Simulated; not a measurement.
## Phonons of MoSe2 (P6_3/mmc) against volume

Wanted: Grüneisen parameters and pressure coefficients of the modes of MoSe2 (P6_3/mmc).

Program: an electronic-structure code. Level of theory: DFT PBE+D3(BJ), scalar-relativistic, plane waves, PAW; PAW set soft_1. Results are calculated unless marked as measured.

The database entry behind the starting cell has ideal inner coordinates that were not refined, so it need not match the best structure at ambient conditions.

**1. The starting structure**

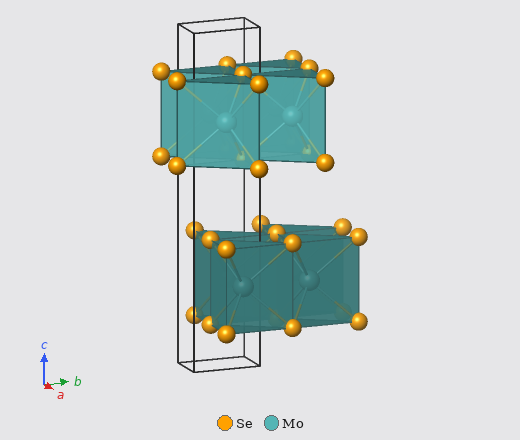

The starting structure, seen slightly off an axis (selenium orange, molybdenum teal). 2×2×1 cells are drawn. Some periodic images of atoms are drawn too.

**2. A rough relaxation first**

The start is far from rest, so a relaxation with loose tolerances brings it close first.

Contents of input.yaml:

```yaml
crystal:
  lattice:
    - [3.288, 0.0, 0.0]
    - [-1.644, 2.8474915276, 0.0]
    - [0.0, 0.0, 12.9]
  atoms:
    - { symbol: Se, position: [0.33333333, 0.66666667, 0.625] }
    - { symbol: Se, position: [0.66666667, 0.33333333, 0.125] }
    - { symbol: Se, position: [0.33333333, 0.66666667, 0.875] }
    - { symbol: Se, position: [0.66666667, 0.33333333, 0.375] }
    - { symbol: Mo, position: [0.33333333, 0.66666667, 0.25] }
    - { symbol: Mo, position: [0.66666667, 0.33333333, 0.75] }
kpoints:
  mp_grid: { grid: [9, 9, 2] }
hamiltonian:
  xc: pbe
  dispersion: d3bj
  pseudopotentials: { kind: paw, paw: { folder: soft_1 } }
scf:
  occupations: { method: gaussian, width: 0.1 }
output:
  forces: true
  stress: true
  eigenvalues: true
relax:
  adjacent_minimum: "off"
  f_tol: 0.05
  max_steps: 80
  cell: { stress_tol: 0.5 }
```

On the command line:

```bash
$ dft run input.yaml --threads 4 --pin off --max-ram 16384MiB --backend cpu --events-out ev --progress --plain --runs-dir out
```

Numbers of over 12 decimals in the logs are rounded to 6 here.

Output:

```text
The last accepted step is kept in <dir> (removed where the run ends without a failure and the disk answers)
Engine: dft, x86_64-unknown-linux-gnu
Pseudopotentials: kind: paw
Pseudopotential: Se, paw, valence charge 16, recommended cutoff 420 eV (normal), soft_1/Se.paw
Pseudopotential: Mo, paw, valence charge 14, recommended cutoff 420 eV (normal), soft_1/Mo.paw
Functional definition: PBE
[...]
cell:  # Å, volume = 118.3181 Å³
    - [3.277644, 0.0, 0.0]
    - [-1.638822, 2.838523, 0.0]
    - [0, 0.0, 12.717365]
  atoms:
    - { symbol: Se, position: [0.333333, 0.666667, 0.618383] }
    - { symbol: Se, position: [0.666667, 0.333333, 0.118383] }
    - { symbol: Se, position: [0.333333, 0.666667, 0.881617] }
    - { symbol: Se, position: [0.666667, 0.333333, 0.381617] }
    - { symbol: Mo, position: [0.333333, 0.666667, 0.250000] }
    - { symbol: Mo, position: [0.666667, 0.333333, 0.750000] }
[key lines of the parts left out:]
SCF converged after 5 iterations
Free energy (F): -31795.284291 eV
Fermi energy:    12.929311 eV
P = ⅓ Tr σ = -0.0299 GPa (-0.299 kbar)
```

It took 13 s on 4 threads of Intel Xeon Platinum 8488C (Sapphire Rapids), shared host; peak memory 0.58 GiB; 47 s of CPU time.

Relaxation path:

| step | energy less that of the first step (eV) | largest force component (eV/Å) | pressure (GPa) | volume (Å³) |
| --- | --- | --- | --- | --- |
| 1 | 0.0000 | 1.0992 | 4.23 | 120.78 |
| 2 | 0.1409 | 1.1824 | -1.11 | 112.09 |
| 3 | -0.1341 | 0.0943 | -0.68 | 118.95 |
| 4 | -0.1356 | 0.0059 | -0.03 | 118.32 |
| 5* | -0.1352 | 0.0057 | -0.03 | 118.32 |

Relaxation steps marked * repeat the geometry before them on a plane-wave basis chosen anew for their cell, so energy and pressure can jump there. Relaxation step 2 was tried and not accepted.

Forces are held to the 24 operations that the run works with; a distortion that breaks them can't arise in this run.

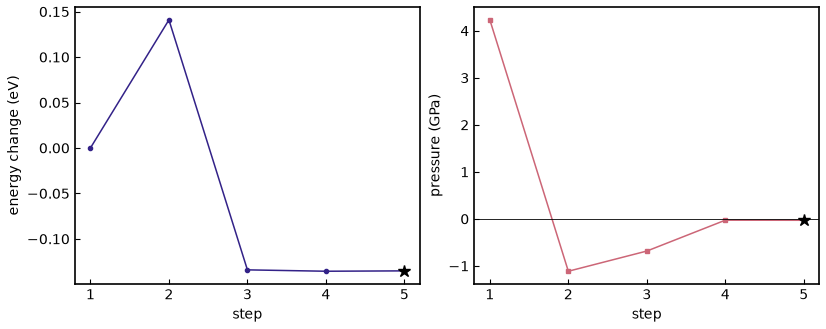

Energy and pressure along the relaxation. Stars mark steps on a basis chosen anew.

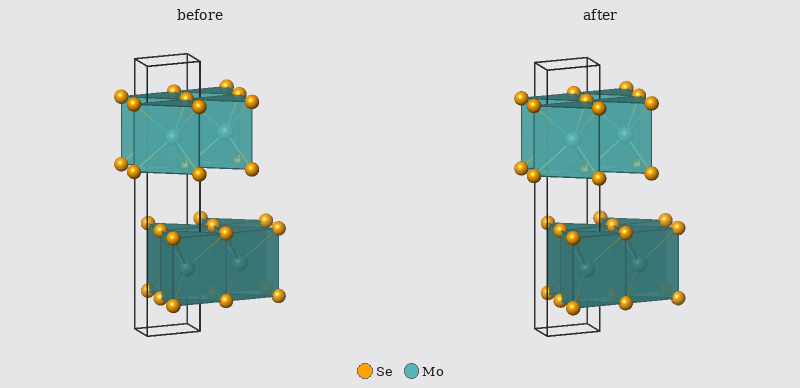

The structure before and after the relaxation, drawn at the same scale.

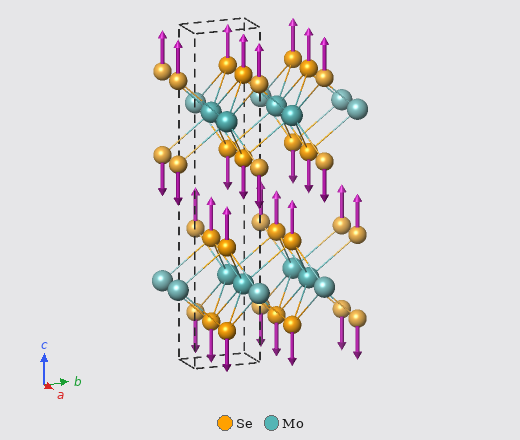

Displacements in the relaxation, exaggerated, measured against the changing cell; the longest in the cell stands for 0.08 Å. 2×2×1 cells are drawn. Some periodic images of atoms are drawn too.

| conventional cell, symmetrised | before | after | change |
| --- | --- | --- | --- |
| a (Å) | 3.288 | 3.278 | -0.3 % |
| b (Å) | 3.288 | 3.278 | -0.3 % |
| c (Å) | 12.900 | 12.717 | -1.4 % |
| volume (Å³/atom) | 20.13 | 19.72 | -2.0 % |

The atoms that moved most (Å, as changes of fractional coordinates times the final cell):

| atom | dx | dy | dz | length |
| --- | --- | --- | --- | --- |
| Se4 | 0.000 | 0.000 | 0.084 | 0.084 |
| Se2 | 0.000 | 0.000 | -0.084 | 0.084 |
| Se1 | 0.000 | 0.000 | -0.084 | 0.084 |
| Se3 | 0.000 | 0.000 | 0.084 | 0.084 |

The relaxed structure:

```xyz
6
Lattice="3.2776 0.0000 0.0000 -1.6388 2.8385 0.0000 0.0000 0.0000 12.7174" Properties=species:S:1:pos:R:3 pbc="T T T"
Se    0.0000    1.8923    7.8642
Se    1.6388    0.9462    1.5055
Se    0.0000    1.8923   11.2118
Se    1.6388    0.9462    4.8532
Mo    0.0000    1.8923    3.1793
Mo    1.6388    0.9462    9.5380
```

Numbers from this step:

```
pressure          : -0.02990 GPa
gap on the k-mesh : 0.8452 eV
volume per atom   : 19.72 Å³
```

In this step the volume went from 20.13 to 19.72 Å³/atom.

**3. Relaxation**

Harmonic phonons are second derivatives at a point where the forces vanish, and they are wanted at zero stress, so atoms and cell are relaxed first.

Contents of input.yaml:

```yaml
crystal:
  lattice:
    - [3.2776440226, 0.0, 0.0]
    - [-1.6388220113, 2.8385229881, 0.0]
    - [0.0, 0.0, 12.71736528]
  atoms:
    - { symbol: Se, position: [0.3333333333, 0.6666666667, 0.6183831331] }
    - { symbol: Se, position: [0.6666666667, 0.3333333333, 0.1183831331] }
    - { symbol: Se, position: [0.3333333333, 0.6666666667, 0.8816168669] }
    - { symbol: Se, position: [0.6666666667, 0.3333333333, 0.3816168669] }
    - { symbol: Mo, position: [0.3333333333, 0.6666666667, 0.25] }
    - { symbol: Mo, position: [0.6666666667, 0.3333333333, 0.75] }
kpoints:
  mp_grid: { grid: [9, 9, 2] }
hamiltonian:
  xc: pbe
  dispersion: d3bj
  pseudopotentials: { kind: paw, paw: { folder: soft_1 } }
scf:
  occupations: { method: gaussian, width: 0.02 }
output:
  forces: true
  stress: true
  eigenvalues: true
  write_density: true
  write_potential: true
  elf: true
  volumetric_format: npy
relax:
  adjacent_minimum: "off"
  f_tol: 0.005
  max_steps: 80
  cell: { stress_tol: 0.05 }
```

Output:

```text
[...]
Crystal: 6 atoms, lattice volume = 118.318 Å³
Basis set: ecut = 420 eV, 2347 PW (Γ), exchange–correlation on 48×48×180 points (8 copies of the dense FFT grid, shifted against one another)
Bands: 56, of which v1, the nominal top of the filled ones, is band 46 counted from 1 (45 counted from 0)
Symmetry: 24 space group operations
[...]
k-points: 24 of 162
[...]
SCF iter   1: F=—  HF=-31796.685316 eV  |F-HF|=—  |Δ(HF+E_count)|=         —  Δρ=4.24e-2  dr2=5.68e0  ethr=3.10e-3  ⟨swp⟩=6.5  Hψ=4804  notcnv=0
[...]
SCF iter  10: F=-31795.284291 eV  HF=-31795.284291 eV  |F-HF|=9.54e-9  |Δ(HF+E_count)|=   1.96e-7  Δρ=4.00e-6  dr2=1.26e-8  ethr=1.09e-10  ⟨swp⟩=15.1  Hψ=9397  notcnv=0
SCF 1 converged in 10 iterations: F = -31795.284291 eV  dr2 = 1.26e-8
[...]
relax step   1: F+E_penalty+E_count = -31795.28429097 eV  Δ(F+E_penalty+E_count) = +0.000e0 eV  max|allowed force component| = 5.636e-3 eV/Å  Δτ_max = 0.0000 Å  P = -0.030 GPa  Ω = 118.318 Å³  (10 SCF iters, dr2 threshold 1.00e-7 eV, accepted)
Crystal: 6 atoms, lattice volume = 118.457 Å³
[...]
SCF iter   7: F=-31795.284269 eV  HF=-31795.284269 eV  |F-HF|=1.32e-9  |Δ(HF+E_count)|=   1.75e-8  Δρ=7.82e-7  dr2=9.75e-10  ethr=7.86e-12  ⟨swp⟩=5.7  Hψ=7717  notcnv=0
SCF 2 converged in 7 iterations: F = -31795.284269 eV  dr2 = 9.75e-10
[...]
relax step   2: F+E_penalty+E_count = -31795.28426947 eV  Δ(F+E_penalty+E_count) = +2.151e-5 eV  max|allowed force component| = 8.615e-3 eV/Å  Δτ_max = 0.0033 Å  P = +0.043 GPa  Ω = 118.457 Å³  energy of the carried Pulay correction = -2.230e-5 eV  (7 SCF iters, dr2 threshold 7.23e-9 eV, accepted)
Crystal: 6 atoms, lattice volume = 118.374 Å³
[...]
SCF iter   6: F=-31795.284316 eV  HF=-31795.284316 eV  |F-HF|=2.25e-9  |Δ(HF+E_count)|=   1.04e-9  Δρ=1.85e-6  dr2=7.15e-9  ethr=9.10e-12  ⟨swp⟩=7.0  Hψ=7741  notcnv=0
SCF 3 converged in 6 iterations: F = -31795.284316 eV  dr2 = 7.15e-9
relax step   3: F+E_penalty+E_count = -31795.28431572 eV  Δ(F+E_penalty+E_count) = -4.626e-5 eV  max|allowed force component| = 1.181e-3 eV/Å  Δτ_max = 0.0019 Å  P = +0.004 GPa  Ω = 118.374 Å³  energy of the carried Pulay correction = -9.011e-6 eV  (6 SCF iters, dr2 threshold 8.37e-9 eV, accepted)
[...]
SCF iter   6: F=-31795.284331 eV  HF=-31795.284331 eV  |F-HF|=0.00e0  |Δ(HF+E_count)|=  1.86e-10  Δρ=4.76e-8  dr2=6.99e-12  ethr=1.00e-12  ⟨swp⟩=5.7  Hψ=5606  notcnv=0
SCF 4 converged in 6 iterations: F = -31795.284331 eV  dr2 = 6.99e-12
relax step   4: F+E_penalty+E_count = -31795.28433112 eV  Δ(F+E_penalty+E_count) = -1.540e-5 eV  max|allowed force component| = 1.194e-3 eV/Å  Δτ_max = 0.0000 Å  P = +0.004 GPa  Ω = 118.374 Å³  stress off target by 8.61e-3 GPa  SCF on the basis re-selected at this cell (its energy is not comparable with the rows above)  (6 SCF iters)
basis re-selected at this cell: Δ(F+E_penalty+E_count) = -1.540e-5 eV, ΔP = +0.000 GPa vs the last step (what re-selecting the basis moved, of the pressure what is left beyond the Pulay correction that the steps carried, after the strain that the cell walked since its last selection, with what the two solves' SCF thresholds leave and, on support functions, any second-order correction that the steps lacked; it is no m [...]
SCF converged after 6 iterations
Free energy (F): -31795.284331 eV
[...]
Internal energy: -31795.284331 eV  (E = F + TS)
E sigma→0 (E₀):  -31795.284331 eV
Fermi energy:    12.931761 eV
[...]
--- Forces (eV/Å), atoms counted from 1 ---
  atom   1  Se     0.00000000     0.00000000     0.00119368
  atom   2  Se     0.00000000    -0.00000000     0.00119368
  atom   3  Se    -0.00000000     0.00000000    -0.00119368
  atom   4  Se     0.00000000    -0.00000000    -0.00119368
  atom   5  Mo    -0.00000000     0.00000000     0.00000000
  atom   6  Mo    -0.00000000    -0.00000000     0.00000000
  max |Σ_I F_I| component: 8.10e-18 eV/Å
--- Stress (GPa, compression-positive) ---
        0.008606      -0.000000       0.000000
        0.000000       0.008606       0.000000
        0.000000       0.000000      -0.004829
  P = ⅓ Tr σ = 0.0041 GPa (0.041 kbar)
--- Band table (eV; the first three rows and the last of 24) ---
  k-point 0: bands = [... 42 lower, 11.0292, 11.3163, 11.8226, 12.5067, 14.9731, 14.9731, 15.0617, 15.0617, ... 6 higher]
  k-point 1: bands = [... 42 lower, 10.9984, 10.9984, 12.3435, 12.3435, 14.9902, 14.9902, 14.9902, 14.9902, ... 6 higher]
  k-point 2: bands = [... 42 lower, 10.9863, 11.3574, 11.9369, 12.1926, 14.5847, 14.6316, 14.7394, 14.8208, ... 6 higher]
  k-point 23: bands = [... 42 lower, 9.8758, 9.8758, 12.0734, 12.0734, 13.6829, 13.6829, 14.5605, 14.5605, ... 6 higher]
--- Relaxed structure (3 steps of the walk, 3 accepted, 1 SCFs on fresh bases) ---
[...]
cell:  # Å, volume = 118.3742 Å³
    - [3.276717, 0.0, 0.0]
    - [-1.638359, 2.837721, 0.0]
    - [0.0, 0.0, 12.730587]
  atoms:
    - { symbol: Se, position: [0.333333, 0.666667, 0.618500] }
    - { symbol: Se, position: [0.666667, 0.333333, 0.118500] }
    - { symbol: Se, position: [0.333333, 0.666667, 0.881500] }
    - { symbol: Se, position: [0.666667, 0.333333, 0.381500] }
    - { symbol: Mo, position: [0.333333, 0.666667, 0.25] }
    - { symbol: Mo, position: [0.666667, 0.333333, 0.750000] }
```

Wall time 9.9 s (4 threads); peak memory 0.59 GiB; 35 s of CPU time.

Relaxation path:

| step | energy less that of the first step (eV) | largest force component (eV/Å) | pressure (GPa) | volume (Å³) |
| --- | --- | --- | --- | --- |
| 1 | 0.0000 | 0.0056 | -0.03 | 118.32 |
| 2 | 0.0000 | 0.0086 | 0.04 | 118.46 |
| 3 | 0.0000 | 0.0012 | 0.00 | 118.37 |
| 4* | 0.0000 | 0.0012 | 0.00 | 118.37 |

Relaxation steps marked * repeat the geometry before them on a plane-wave basis chosen anew for their cell, so energy and pressure can jump there.

The run keeps the 24 symmetry operations that it works with, so distortions that break them were not tested.

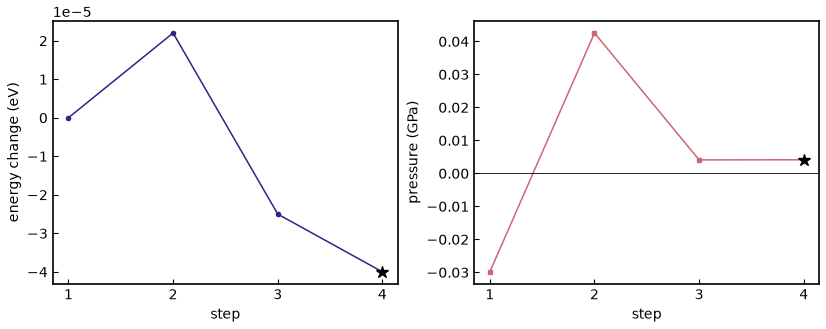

Energy and pressure along the relaxation. Stars mark steps on a basis chosen anew.

| conventional cell, symmetrised | before | after | change |
| --- | --- | --- | --- |
| a (Å) | 3.278 | 3.277 | -0.0 % |
| b (Å) | 3.278 | 3.277 | -0.0 % |
| c (Å) | 12.717 | 12.731 | +0.1 % |
| volume (Å³/atom) | 19.72 | 19.73 | +0.0 % |

The relaxed structure:

```xyz
6
Lattice="3.2767 0.0000 0.0000 -1.6384 2.8377 0.0000 0.0000 0.0000 12.7306" Properties=species:S:1:pos:R:3 pbc="T T T"
Se    0.0000    1.8918    7.8739
Se    1.6384    0.9459    1.5086
Se    0.0000    1.8918   11.2220
Se    1.6384    0.9459    4.8567
Mo    0.0000    1.8918    3.1826
Mo    1.6384    0.9459    9.5479
```

This step gave:

```yaml
pressure: 0.004127 GPa
gap_on_the_k_mesh: 0.8513 eV
volume_per_atom: 19.73 Å³
```

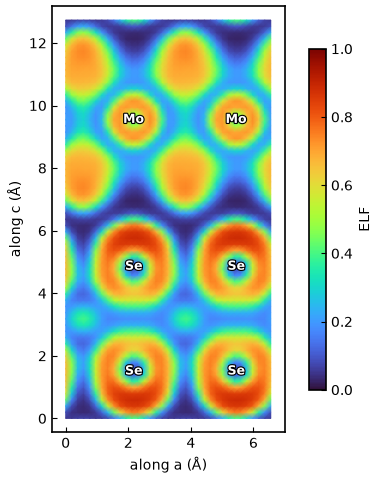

ELF in the ac plane at fractional y = 0.333, with atoms of Se and Mo within 0.2 Å of it. It is the smooth field of the valence electrons, not physical close to the nuclei.

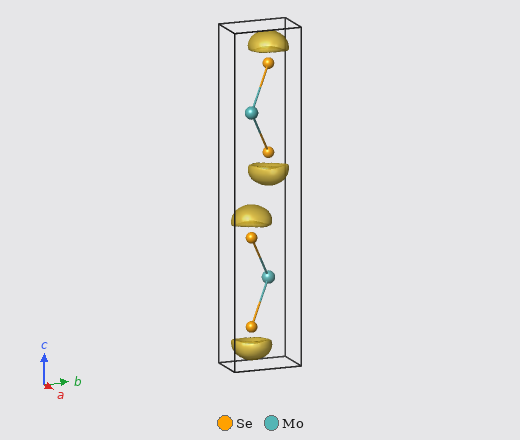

Surface of ELF = 0.81.

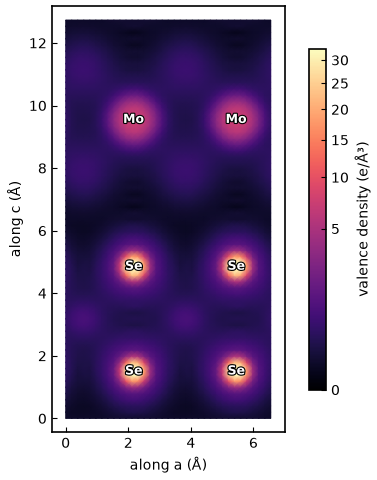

Valence density in the ac plane at fractional y = 0.333, with atoms of Se and Mo within 0.2 Å of it. It is the smooth field of the valence electrons, not physical close to the nuclei. The colour scale is stretched toward low values.

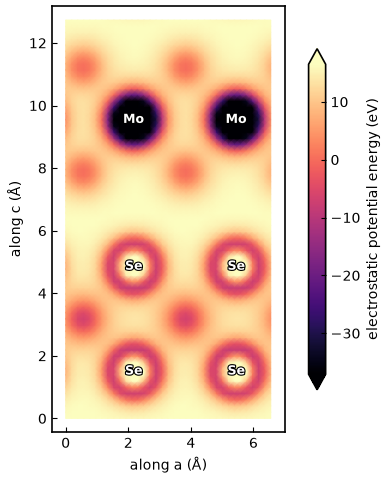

Electrostatic potential energy in the ac plane at fractional y = 0.333, with atoms of Se and Mo within 0.2 Å of it. With pseudopotentials it is smooth inside the atoms' cores, unlike the true potential.

In this step the volume went from 19.72 to 19.73 Å³/atom.

**4. Tight relaxation**

A first tight relaxation and response on 9×9×2 k points, not shown, drew a warning on the mesh, so the tight relaxation is repeated on 12×12×3 points.

Contents of input.yaml:

```yaml
crystal:
  lattice:
    - [3.276908891, 0.0, 0.0]
    - [-1.6384544455, 2.8378863455, 0.0]
    - [0.0, 0.0, 12.7307478325]
  atoms:
    - { symbol: Se, position: [0.3333333333, 0.6666666667, 0.6185111679] }
    - { symbol: Se, position: [0.6666666667, 0.3333333333, 0.1185111679] }
    - { symbol: Se, position: [0.3333333333, 0.6666666667, 0.8814888321] }
    - { symbol: Se, position: [0.6666666667, 0.3333333333, 0.3814888321] }
    - { symbol: Mo, position: [0.3333333333, 0.6666666667, 0.25] }
    - { symbol: Mo, position: [0.6666666667, 0.3333333333, 0.75] }
kpoints:
  mp_grid: { grid: [12, 12, 3] }
hamiltonian:
  xc: pbe
  dispersion: d3bj
  pseudopotentials: { kind: paw, paw: { folder: soft_1 } }
scf:
  occupations: { method: fixed }
output:
  forces: true
  stress: true
  eigenvalues: true
relax:
  adjacent_minimum: "off"
  f_tol: 0.001
  max_steps: 60
  cell: { stress_tol: 0.01 }
```

Output:

```text
[...]
Crystal: 6 atoms, lattice volume = 118.390 Å³
Basis set: ecut = 420 eV, 2347 PW (Γ), exchange–correlation on 48×48×180 points (8 copies of the dense FFT grid, shifted against one another)
Bands: 56, of which v1, the nominal top of the filled ones, is band 46 counted from 1 (45 counted from 0)
Symmetry: 24 space group operations
[...]
k-points: 38 of 432
[...]
cell:  # Å, volume = 118.3895 Å³
    - [3.276909, 0.0, 0.0]
    - [-1.638454, 2.837886, 0.0]
    - [0.0, 0.0, 12.7307478325]
  atoms:
    - { symbol: Se, position: [0.333333, 0.666667, 0.618511] }
    - { symbol: Se, position: [0.666667, 0.333333, 0.118511] }
    - { symbol: Se, position: [0.333333, 0.666667, 0.881489] }
    - { symbol: Se, position: [0.666667, 0.333333, 0.381489] }
    - { symbol: Mo, position: [0.333333, 0.666667, 0.250000] }
    - { symbol: Mo, position: [0.666667, 0.333333, 0.750000] }
[key lines of the parts left out:]
SCF converged after 7 iterations
Free energy (F): -31795.284871 eV
Fermi energy:    12.504796 eV
P = ⅓ Tr σ = -0.0039 GPa (-0.039 kbar)
```

Elapsed: 5.7 s, on 4 threads; peak memory 0.62 GiB; 22 s of CPU time.

Little changed from the start: no atom moved by 0.005 Å and no cell edge by 0.1 %.

This step gave:

| Quantity | Value |
| --- | --- |
| pressure | -0.003908 GPa |
| gap on the k-mesh | 0.7725 eV |

The largest force component left is 0.19 meV/Å and the pressure is -0.004 GPa, within the tolerances set. The cell now holds 19.73 Å³/atom.

(Continued in part 2 of 3.)

[Logs are printed without paths, hosts, clocks, repeated set-up lines and the standing remarks that a program may print on its own settings, such as how far it seeks lower states.]

[Hosts, paths, dates, database ids (printed as entryN), source tags and the programs' standing remarks are cut or masked in the printed files.]
